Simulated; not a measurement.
# Ga2S3 (Cc): G0W0 on DFT+U starts

Wanted: the sensitivity of G0W0 for Ga2S3 (Cc) to the U on Ga d.

Program: an electronic-structure code. Level of theory: G0W0 on a series of starts, plane waves, PAW. Results are calculated unless marked as measured.

## (1) The starting structure

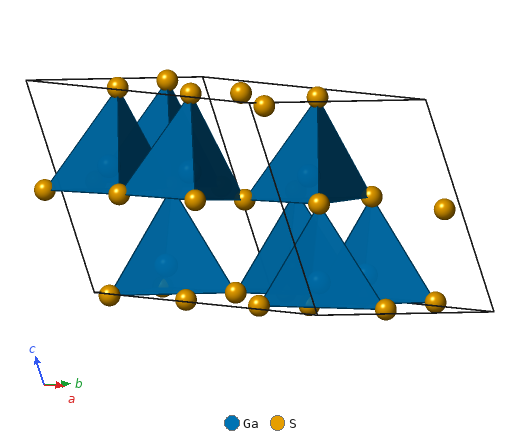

The starting structure, seen from a free direction (gallium blue, sulfur orange). This picture shows the conventional cell, with its axes. Bonds to atoms that aren't drawn are left out. Some periodic images of atoms are drawn too.

Structure file:

```cif
data_structure
_symmetry_space_group_name_H-M 'Cc'
_symmetry_Int_Tables_number 9
_cell_length_a 11.1070
_cell_length_b 6.3950
_cell_length_c 7.0210
_cell_angle_alpha 90.000
_cell_angle_beta 121.170
_cell_angle_gamma 90.000
_cell_volume 426.70
loop_
_atom_site_label
_atom_site_type_symbol
_atom_site_symmetry_multiplicity
_atom_site_Wyckoff_symbol
_atom_site_fract_x
_atom_site_fract_y
_atom_site_fract_z
_atom_site_occupancy
Ga1 Ga 4 a 0.54213 0.90234 0.12512 1
Ga2 Ga 4 a 0.70026 0.43206 0.11559 1
S1 S 4 a 0.99500 0.08610 0.98380 1
S2 S 4 a 0.83780 0.40750 0.49990 1
S3 S 4 a 0.67410 0.08400 0.00840 1
```

The cell and positions come from the Crystallography Open Database and are kept as given unless a step says otherwise.

## (2) Start LDA

Now the one-shot GW correction: screening in the RPA, then the self-energy of the levels asked for. This step takes PAW set soft_1 files.

This step: G0W0 on LDA, plane waves, PAW; PAW set soft_1.

File input.yaml:

```yaml
crystal:
  lattice:
    - [5.5535, -3.1975, 0.0]
    - [5.5535, 3.1975, 0.0]
    - [-3.6339226554, 0.0, 6.0074160114]
  atoms:
    - { symbol: Ga, position: [0.63979, 0.44447, 0.12512] }
    - { symbol: Ga, position: [0.44447, 0.63979, 0.62512] }
    - { symbol: Ga, position: [0.2682, 0.13232, 0.11559] }
    - { symbol: Ga, position: [0.13232, 0.2682, 0.61559] }
    - { symbol: S, position: [0.9089, 0.0811, 0.9838] }
    - { symbol: S, position: [0.0811, 0.9089, 0.4838] }
    - { symbol: S, position: [0.4303, 0.2453, 0.4999] }
    - { symbol: S, position: [0.2453, 0.4303, 0.9999] }
    - { symbol: S, position: [0.5901, 0.7581, 0.0084] }
    - { symbol: S, position: [0.7581, 0.5901, 0.5084] }
kpoints:
  mp_grid: { grid: [2, 2, 2] }
hamiltonian:
  xc: lda
  pseudopotentials: { kind: paw, paw: { folder: soft_1 }, xc_functional: pbe }
scf:
  occupations: { method: fixed }
gw:
  n_empty_bands: 890
  ecut_chi: 150.0
  qp_bands: [v3, c3]
  qp_kpoints: band_edges
  screening: { model: contour_deformation }
```

Command:

```console
$ dft run input.yaml --threads 3 --pin off --max-ram 92160MiB --backend cuda --events-out ev --progress --plain --runs-dir out --devices 1 --max-vram 13GiB
```

Numbers of over 12 decimals in the logs are rounded to 6 here.

The program printed:

```text
GPUs: using 1 of 1 available (devices: 1).
Engine: dft, x86_64-unknown-linux-gnu
Pseudopotentials: kind: paw
Pseudopotential: Ga, paw, valence charge 13, recommended cutoff 420 eV (normal), soft_1/Ga.paw
Pseudopotential: S, paw, valence charge 6, recommended cutoff 420 eV (normal), soft_1/S.paw
Functional definition: SPW92
  exchange = slater_x
  correlation = pw_c
device memory: the entry about to start is reckoned to put 3.9 GiB on a device that reports 53.5 GiB free (of which the cap on the GPU budget leaves the run 13.0 GiB)
GPU FFT provider: cuFFT
GPU libraries: cuBLAS 13.8.2, cuFFT 12.4.0, cuSOLVER 12.3.4
Crystal: 10 atoms, lattice volume = 213.351 Å³
Basis set: ecut = 420 eV, 4167 PW (Γ)
Bands: 54, of which v1, the nominal top of the filled ones, is band 44 counted from 1 (43 counted from 0)
Symmetry: 2 space group operations
Space group: Cc (ITA 9), of the structure as read, at distance tolerance 6.0e-5 Å
k-points: 6 of 8
Non-local potential: Ga, projectors of the file, l = 0: 2, l = 1: 2, l = 2: 3, l = 3: 1
Non-local potential: S, projectors of the file, l = 0: 2, l = 1: 2, l = 2: 1
PAW form: soft (Blöchl's): semilocal exchange-correlation on the pseudo side does not see the compensation charge
PAW frozen core: Ga, regenerated for the run's functional, and the local potential with it (the file was generated under x = pbe(κ = 0.804, μ = 0.219515), c = pbe(β = 0.066725))
PAW frozen core: S, regenerated for the run's functional, and the local potential with it (the file was generated under x = pbe(κ = 0.804, μ = 0.219515), c = pbe(β = 0.066725))
PAW one-centre angular grid: Ga, 590 points (default); XC on 64 Gauss nodes
PAW one-centre angular grid: S, 110 points (default); XC on 64 Gauss nodes
Initial density: superposition of atomic densities (chi_scale 0.1, normalization cell, long waves kept (reshape's long-wave potential 0.05 eV rms))
Initial wavefunctions: pseudopotential atomic-orbital guess
GPU buffer pool allocated for 97200 grid points (all kernels)
GPU transforms: local potential and band sums: pruned to the plane-wave sphere, on 45×45×48
Functional: x = slater, c = lda
SCF iter   1: F=—  HF=-20052.931854 eV  |F-HF|=—  |Δ(HF+E_count)|=         —  Δρ=4.90e-2  dr2=3.53e0  ethr=3.10e-3  ⟨swp⟩=5.0  Hψ=1117  notcnv=0  defer=44
preconditioner: auto → Resta (q_TF=auto, 2.354 Å⁻¹)  ε∞=3.8  [insulator: Δε(μ)=1.988 eV  Ē_g=14.336 eV  n_scr=52 (ndim 8)  ℏωp=23.8 eV  f_vac=0.000  ε∞_Penn≈3.8]
SCF iter   2: F=—  HF=-20052.032120 eV  |F-HF|=—  |Δ(HF+E_count)|=   9.00e-1  Δρ=2.28e-2  dr2=8.39e-1  ethr=3.10e-3  ⟨swp⟩=3.5  Hψ=658  notcnv=0  defer=47
SCF iter   3: F=—  HF=-20051.737635 eV  |F-HF|=—  |Δ(HF+E_count)|=   2.94e-1  Δρ=6.05e-3  dr2=6.39e-2  ethr=9.54e-4  ⟨swp⟩=3.0  Hψ=560  notcnv=0  defer=48
SCF iter   4: F=—  HF=-20051.691296 eV  |F-HF|=—  |Δ(HF+E_count)|=   4.63e-2  Δρ=2.04e-3  dr2=9.37e-3  ethr=7.26e-5  ⟨swp⟩=2.7  Hψ=576  notcnv=0  defer=48
SCF iter   5: F=—  HF=-20051.692232 eV  |F-HF|=—  |Δ(HF+E_count)|=   9.36e-4  Δρ=7.33e-4  dr2=1.41e-3  ethr=1.07e-5  ⟨swp⟩=2.0  Hψ=568  notcnv=0  defer=48
SCF iter   6: F=—  HF=-20051.692259 eV  |F-HF|=—  |Δ(HF+E_count)|=   2.71e-5  Δρ=1.78e-4  dr2=9.27e-5  ethr=1.60e-6  ⟨swp⟩=2.0  Hψ=414  notcnv=0  defer=48
SCF iter   7: F=—  HF=-20051.692285 eV  |F-HF|=—  |Δ(HF+E_count)|=   2.57e-5  Δρ=6.06e-5  dr2=1.03e-5  ethr=1.05e-7  ⟨swp⟩=2.0  Hψ=444  notcnv=0  defer=47
SCF iter   8: F=—  HF=-20051.692285 eV  |F-HF|=—  |Δ(HF+E_count)|=   1.62e-7  Δρ=1.88e-5  dr2=1.09e-6  ethr=1.17e-8  ⟨swp⟩=2.0  Hψ=432  notcnv=0  defer=47
SCF iter   9: F=-20051.692285 eV  HF=-20051.692285 eV  |F-HF|=8.84e-8  |Δ(HF+E_count)|=   2.99e-7  Δρ=6.13e-6  dr2=9.69e-8  ethr=1.14e-10  ⟨swp⟩=11.3  Hψ=1808  notcnv=0
SCF 1 converged in 9 iterations: F = -20051.692285 eV  dr2 = 9.69e-8
[...]
device memory: the entry about to start is reckoned to put 4.9 GiB on a device that reports 54.3 GiB free (of which the cap on the GPU budget leaves the run 13.0 GiB)
NSCF: frozen V_eff on 6 k-points
[...]
device memory: the entry about to start is reckoned to put 7.6 GiB on a device that reports 50.2 GiB free (of which the cap on the GPU budget leaves the run 13.0 GiB)
NSCF: frozen V_eff on 6 k-points
G₀W₀ screening: q 1/6
[... further progress lines ...]
device memory: the entry about to start is reckoned to put 1.1 GiB on a device that reports 44.6 GiB free (of which the cap on the GPU budget leaves the run 13.0 GiB)
NSCF: frozen V_eff on 1 k-points
device memory: the entry about to start is reckoned to put 1.2 GiB on a device that reports 44.6 GiB free (of which the cap on the GPU budget leaves the run 13.0 GiB)
NSCF: frozen V_eff on 1 k-points
device memory: the entry about to start is reckoned to put 1.1 GiB on a device that reports 44.6 GiB free (of which the cap on the GPU budget leaves the run 13.0 GiB)
NSCF: frozen V_eff on 1 k-points
SCF converged after 9 iterations
Free energy (F): -20051.692285 eV
Harris-Foulkes:  -20051.692285 eV  (|F-HF|=8.84e-8)
Internal energy: -20051.692285 eV  (E = F + TS)
E sigma→0 (E₀):  -20051.692285 eV
Fermi energy:    5.515357 eV
--- Per-component energies (eV) ---
  E_band       = -377.625015
  E_kinetic    = 1083.200391
  E_local      = -8026.295602  (includes V_loc(G=0)·N_el)
  E_nonlocal   = -145.664829
  E_hartree    = 4574.282217
  E_xc         = -778.747314
  E_vxc        = -720.102916  (∫ρ·V_xc dr)
  E_paw        = -11132.407715  (= ΣΔE_a)
  E_vpaw       = -1717.320708  (= ΣTr[D̂ρ^β])
  E_aug_tail   = -0.000851  (compensation charges beyond the density's cutoff)
  E_ewald      = -5633.891695
  E_core_change = 7.833111  (= ΣΔE_core)
  E_smearing   = -0.000000  (= −TS)
  E_closure    = 0.000000  (closes the sum)
  Σ components = -20051.692285   (vs F -20051.692285, Δ=0.00e0)
--- Band table (eV; the first three rows and the last of 6) ---
  k-point 0: bands = [... 40 lower, 4.4679, 4.8519, 4.9935, 5.5154, 7.1772, 7.7091, 8.5125, 8.7741, ... 6 higher]
  k-point 1: bands = [... 40 lower, 4.3926, 4.3926, 4.9073, 4.9073, 8.3016, 8.3016, 9.0388, 9.0388, ... 6 higher]
  k-point 2: bands = [... 40 lower, 4.0195, 4.1434, 4.3099, 5.3795, 7.8491, 7.9572, 8.5135, 8.7714, ... 6 higher]
  k-point 5: bands = [... 40 lower, 4.0156, 4.0156, 4.9237, 4.9237, 7.9013, 7.9013, 8.7172, 8.7172, ... 6 higher]
--- G₀W₀: contour deformation, 7 samples at zero and on the imaginary axis and 1 off it, 8 q-points, 890 empty bands' worth ---
  eigenvalues of the whole cell's RPA ε∞ on this k-mesh (on a slab, of 1 + 4πα/V) = 7.0207, 7.1739, 7.9202; static W/v taken at q = 0 is 0.135983
  gw.qp_kpoints: band_edges: 6 of 6 stored k-points solved, in 1 pass; an edge of the gap read off the rows below is read off those points alone
    ik  band        ε_KS         Σx   Σc(E_QP)       V_xc       Z   E_QP_lin       E_QP  E_QP is
     0    42      4.8519   -19.2632     2.0422   -16.5581  0.7438     4.1791     4.1891  root
     0    43      4.9935   -19.0689     2.1651   -16.2225  0.7403     4.3010     4.3123  root
     0    44      5.5154   -18.6956     2.2085   -15.7940  0.7367     4.8101     4.8222  root
     0    45      7.1772   -10.1506    -4.2771   -15.0555  0.7722     7.8127     7.8049  root
     0    46      7.7091    -9.5168    -4.2612   -14.4301  0.7720     8.3698     8.3611  root
     0    47      8.5125    -9.4530    -4.4474   -14.5485  0.7676     9.1700     9.1606  root
     1    42      4.3926   -19.0822     2.2149   -16.1824  0.7422     3.6965     3.7077  root
     1    43      4.9073   -18.5948     2.3267   -15.5599  0.7344     4.1855     4.1991  root
     1    44      4.9073   -18.5948     2.3267   -15.5599  0.7344     4.1855     4.1991  root
     1    45      8.3016    -9.7732    -4.4782   -14.9372  0.7666     8.9976     8.9873  root
     1    46      8.3016    -9.7732    -4.4782   -14.9372  0.7666     8.9976     8.9873  root
     1    47      9.0388    -6.4372    -4.2402   -11.1315  0.7823     9.4971     9.4928  root
     2    42      4.1434   -18.4123     2.2946   -15.4209  0.7370     3.4339     3.4465  root
     2    43      4.3099   -18.1142     2.4773   -14.9248  0.7282     3.5818     3.5978  root
[...]
5    43      4.9237   -18.3537     2.3688   -15.2693  0.7327     4.1939     4.2081  root
     5    44      4.9237   -18.3537     2.3688   -15.2693  0.7327     4.1939     4.2081  root
     5    45      7.9013    -9.2921    -4.2263   -14.1229  0.7736     8.5133     8.5058  root
     5    46      7.9013    -9.2921    -4.2263   -14.1229  0.7736     8.5133     8.5058  root
     5    47      8.7172    -9.6238    -4.5026   -14.7986  0.7644     9.3998     9.3893  root
```

Elapsed: 19 s, on 1 × NVIDIA H100 80GB HBM3 (shared by 6 runs) with 3 threads of AMD EPYC 7R13 (Zen 3), shared host; peak memory 2.4 GiB.

This step gave:

- bands summed: 934
- RPA ε∞ on this mesh (eigenvalues): 7.021, 7.174, 7.920
- plane waves in the screening matrix: 895
- q-points in the mesh: 8
- G0W0 gap on the mesh: 2.983 eV
- k of the valence top: 0, 0, 0
- k of the conduction bottom: 0, 0, 0
- starting gap on the mesh: 1.662 eV
- Z at the valence top: 0.7367
- Z at the conduction bottom: 0.7722
- least direct G0W0 gap on the computed points: 2.983 eV

The gap on the mesh goes from 1.66 eV to 2.98 eV, a correction of +1.32 eV. Between the two edge states, bare exchange in place of the xc potential would open the gap by 7.81 eV, and correlation takes back 6.49 eV.

## (3) Start LDA+U(Ga-d,2)

A Hubbard term shifts the chosen shell in the start, and with it the screening and the orbitals.

This step: G0W0 on LDA+U, plane waves, PAW; PAW set soft_1.

input.yaml: that of step 2 with these lines changed.

```diff
@@ -20,2 +20,5 @@
   xc: lda
+  hubbard:
+    projectors: ortho-atomic
+    sites: [{ species: Ga, l: d, u_eff: 2.0 }]
   pseudopotentials: { kind: paw, paw: { folder: soft_1 }, xc_functional: pbe }
```

The program printed:

```text
GPUs: using 1 of 1 available (devices: 1).
[...]
GPU FFT provider: cuFFT
GPU libraries: cuBLAS 13.8.2, cuFFT 12.4.0, cuSOLVER 12.3.4
Crystal: 10 atoms, lattice volume = 213.351 Å³
Basis set: ecut = 420 eV, 4167 PW (Γ)
Bands: 54, of which v1, the nominal top of the filled ones, is band 44 counted from 1 (43 counted from 0)
[... 1 set-up line left out ...]
[...]
k-points: 6 of 8
[...]
GPU buffer pool allocated for 97200 grid points (all kernels)
[...]
SCF iter   1: F=—  HF=-20052.867060 eV  |F-HF|=—  |Δ(HF+E_count)|=         —  Δρ=4.91e-2  dr2=3.45e0  ethr=3.10e-3  ⟨swp⟩=5.0  Hψ=1117  notcnv=0  defer=44
[...]
SCF iter  10: F=-20051.659861 eV  HF=-20051.659861 eV  |F-HF|=4.94e-8  |Δ(HF+E_count)|=   2.14e-8  Δρ=3.40e-6  dr2=1.85e-8  ethr=1.14e-10  ⟨swp⟩=12.3  Hψ=1668  notcnv=0
SCF 1 converged in 10 iterations: F = -20051.659861 eV  dr2 = 1.85e-8
[...]
Occupation matrices written to <dir>
[...]
0    42      4.8464   -19.2043     2.0327   -16.5128  0.7439     4.1779     4.1877  root
     0    43      4.9888   -19.0142     2.1576   -16.1783  0.7404     4.2994     4.3106  root
     0    44      5.5127   -18.6607     2.2032   -15.7658  0.7368     4.8089     4.8210  root
     0    45      7.1786   -10.1460    -4.2757   -15.0520  0.7724     7.8167     7.8089  root
     0    46      7.7100    -9.5055    -4.2604   -14.4210  0.7722     8.3738     8.3651  root
     0    47      8.5132    -9.4362    -4.4475   -14.5349  0.7678     9.1739     9.1644  root
     1    42      4.3879   -19.0310     2.2062   -16.1433  0.7423     3.6953     3.7064  root
     1    43      4.9040   -18.5544     2.3205   -15.5276  0.7345     4.1843     4.1977  root
[...]
5    44      4.9213   -18.3238     2.3637   -15.2457  0.7328     4.1928     4.2069  root
     5    45      7.9019    -9.2751    -4.2265   -14.1093  0.7739     8.5170     8.5095  root
     5    46      7.9019    -9.2751    -4.2265   -14.1093  0.7739     8.5170     8.5095  root
     5    47      8.7182    -9.6125    -4.5017   -14.7892  0.7646     9.4037     9.3932  root
[key lines of the parts left out:]
SCF converged after 10 iterations
Free energy (F): -20051.659861 eV
Fermi energy:    5.512694 eV
```

Elapsed: 37 s, on 1 × NVIDIA H100 80GB HBM3 (shared by 6 runs) with 3 threads; peak memory 2.3 GiB; 51 s of CPU time.

This step gave:

```
bands summed                                 : 934
RPA ε∞ on this mesh (eigenvalues)            : 7.004, 7.157, 7.893
plane waves in the screening matrix          : 895
q-points in the mesh                         : 8
G0W0 gap on the mesh                         : 2.988 eV
k of the valence top                         : 0, 0, 0
k of the conduction bottom                   : 0, 0, 0
starting gap on the mesh                     : 1.666 eV
Z at the valence top                         : 0.7368
Z at the conduction bottom                   : 0.7724
least direct G0W0 gap on the computed points : 2.988 eV
```

Against the run with 2×2×2 mesh, 890 empty bands, screening to 150 eV, PAW set soft_1 files on LDA, the gap moves by +0.005 eV.

## (4) Start LDA+U(Ga-d,3)

input.yaml: that of step 3 with these lines changed.

```diff
@@ -22,3 +22,3 @@
     projectors: ortho-atomic
-    sites: [{ species: Ga, l: d, u_eff: 2.0 }]
+    sites: [{ species: Ga, l: d, u_eff: 3.0 }]
   pseudopotentials: { kind: paw, paw: { folder: soft_1 }, xc_functional: pbe }
```

The program printed:

```text
GPUs: using 1 of 1 available (devices: 1).
[...]
GPU FFT provider: cuFFT
GPU libraries: cuBLAS 13.8.2, cuFFT 12.4.0, cuSOLVER 12.3.4
Crystal: 10 atoms, lattice volume = 213.351 Å³
Basis set: ecut = 420 eV, 4167 PW (Γ)
Bands: 54, of which v1, the nominal top of the filled ones, is band 44 counted from 1 (43 counted from 0)
[... 1 set-up line left out ...]
[...]
k-points: 6 of 8
[...]
1    43      4.9025   -18.5364     2.3179   -15.5130  0.7346     4.1836     4.1970  root
[...]
5    44      4.9202   -18.3105     2.3614   -15.2350  0.7329     4.1921     4.2062  root
     5    45      7.9022    -9.2673    -4.2265   -14.1030  0.7740     8.5188     8.5112  root
     5    46      7.9022    -9.2673    -4.2265   -14.1030  0.7740     8.5188     8.5112  root
     5    47      8.7187    -9.6073    -4.5013   -14.7849  0.7647     9.4055     9.3950  root
[key lines of the parts left out:]
SCF converged after 10 iterations
Free energy (F): -20051.644583 eV
Fermi energy:    5.511475 eV
```

Wall time 36 s (1 × NVIDIA H100 80GB HBM3 (shared by 6 runs) with 3 threads); peak memory 2.4 GiB; 57 s of CPU time.

Numbers from this step:

| Property | Result |
| --- | --- |
| bands summed | 934 |
| RPA ε∞ on this mesh (eigenvalues) | 6.996, 7.149, 7.881 |
| plane waves in the screening matrix | 895 |
| G0W0 gap on the mesh | 2.990 eV |
| k of the valence top | 0, 0, 0 |
| k of the conduction bottom | 0, 0, 0 |
| starting gap on the mesh | 1.668 eV |
| least direct G0W0 gap on the computed points | 2.990 eV |

Against the run with 2×2×2 mesh, 890 empty bands, screening to 150 eV, PAW set soft_1 files on LDA+U(Ga-d,2), the gap moves by +0.003 eV.

## (5) Start LDA+U(Ga-d,5)

input.yaml: that of step 4 with these lines changed.

```diff
@@ -22,3 +22,3 @@
     projectors: ortho-atomic
-    sites: [{ species: Ga, l: d, u_eff: 3.0 }]
+    sites: [{ species: Ga, l: d, u_eff: 5.0 }]
   pseudopotentials: { kind: paw, paw: { folder: soft_1 }, xc_functional: pbe }
```

The program printed:

```text
GPUs: using 1 of 1 available (devices: 1).
[...]
GPU FFT provider: cuFFT
GPU libraries: cuBLAS 13.8.2, cuFFT 12.4.0, cuSOLVER 12.3.4
Crystal: 10 atoms, lattice volume = 213.351 Å³
Basis set: ecut = 420 eV, 4167 PW (Γ)
Bands: 54, of which v1, the nominal top of the filled ones, is band 44 counted from 1 (43 counted from 0)
[... 1 set-up line left out ...]
[...]
k-points: 6 of 8
[...]
1    43      4.8998   -18.5043     2.3132   -15.4867  0.7347     4.1820     4.1953  root
[...]
5    44      4.9183   -18.2868     2.3575   -15.2158  0.7330     4.1908     4.2048  root
     5    45      7.9027    -9.2530    -4.2265   -14.0912  0.7742     8.5221     8.5145  root
     5    46      7.9027    -9.2530    -4.2265   -14.0912  0.7742     8.5221     8.5145  root
     5    47      8.7195    -9.5977    -4.5003   -14.7768  0.7649     9.4090     9.3984  root
[key lines of the parts left out:]
SCF converged after 10 iterations
Free energy (F): -20051.615714 eV
Fermi energy:    5.509255 eV
```

The job ended after 30 s (1 × NVIDIA H100 80GB HBM3 (shared by 6 runs) with 3 threads; peak memory 2.4 GiB; 48 s of CPU time).

This step gave:

* bands summed: 934
* RPA ε∞ on this mesh (eigenvalues): 6.982, 7.134, 7.859
* plane waves in the screening matrix: 895
* G0W0 gap on the mesh: 2.995 eV
* k of the valence top: 0, 0, 0
* k of the conduction bottom: 0, 0, 0
* starting gap on the mesh: 1.671 eV
* least direct G0W0 gap on the computed points: 2.995 eV

Against the run with 2×2×2 mesh, 890 empty bands, screening to 150 eV, PAW set soft_1 files on LDA+U(Ga-d,3), the gap moves by +0.005 eV.

## (6) The series

All with 2×2×2 mesh, 890 empty bands, screening to 150 eV, PAW set soft_1 files. Times are wall times on 1 × NVIDIA H100 80GB HBM3 (shared by 6 runs) with 3 threads of AMD EPYC 7R13 (Zen 3), shared host, good to a factor of about two.

| U on Ga d (eV) | starting gap (eV) | G0W0 gap (eV) | shift (eV) | mean RPA ε∞ | time |
| --- | --- | --- | --- | --- | --- |
| 0 | 1.66 | 2.98 | +1.32 | 7.37 | 19 s |
| 2 | 1.67 | 2.99 | +1.32 | 7.35 | 37 s |
| 3 | 1.67 | 2.99 | +1.32 | 7.34 | 36 s |
| 5 | 1.67 | 3.00 | +1.32 | 7.32 | 30 s |

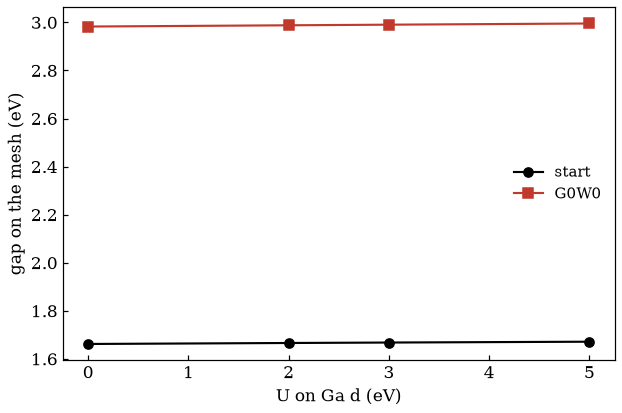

Starting and G0W0 gaps against the U on Ga d.

## (7) Summary of results

```
LDA           : start 1.66 eV, G0W0 2.98 eV
LDA+U(Ga-d,2) : start 1.67 eV, G0W0 2.99 eV
LDA+U(Ga-d,3) : start 1.67 eV, G0W0 2.99 eV
LDA+U(Ga-d,5) : start 1.67 eV, G0W0 3.00 eV
known limits  : not at the basis limit; no spin-orbit coupling; coarse k mesh
```

In words: From 0 to 5 eV the starting gap changes by +0.01 eV and the G0W0 gap by +0.01 eV, while the mean ε∞ goes from 7.37 to 7.32. The correction stays positive over the whole series, so no start here reproduces itself. Bands and cutoff are finite, so the gap is not at the basis limit. The miss can reach some tenths of an eV and take either sign; the mesh is an error of its own. The 2×2×2 mesh is coarse for this cell (its supercell is 13 Å along the shortest edge). The RPA ε∞ on it, from the LDA start, is 7.02, 7.17 and 7.92; such meshes misread the long-range screening, most where the gap is narrow. The many-body steps are scalar-relativistic: spin-orbit coupling is not in them.

[Paths, hosts, dates, memory and timing lines, banners, echoed tables and standing remarks are left out of the program output.]

[Logs are printed without paths, hosts, clocks, repeated set-up lines and the standing remarks that a program may print on its own settings, such as how far it seeks lower states.]

[Runs of the session that timed out or met a known fault of the program may be left out.]

[Cells called generated may have been cut or substituted from an entry of the Crystallography Open Database or the Materials Project.]

[Hosts, paths, dates, database ids (printed as entryN), source tags and the programs' standing remarks are cut or masked in the printed files.]
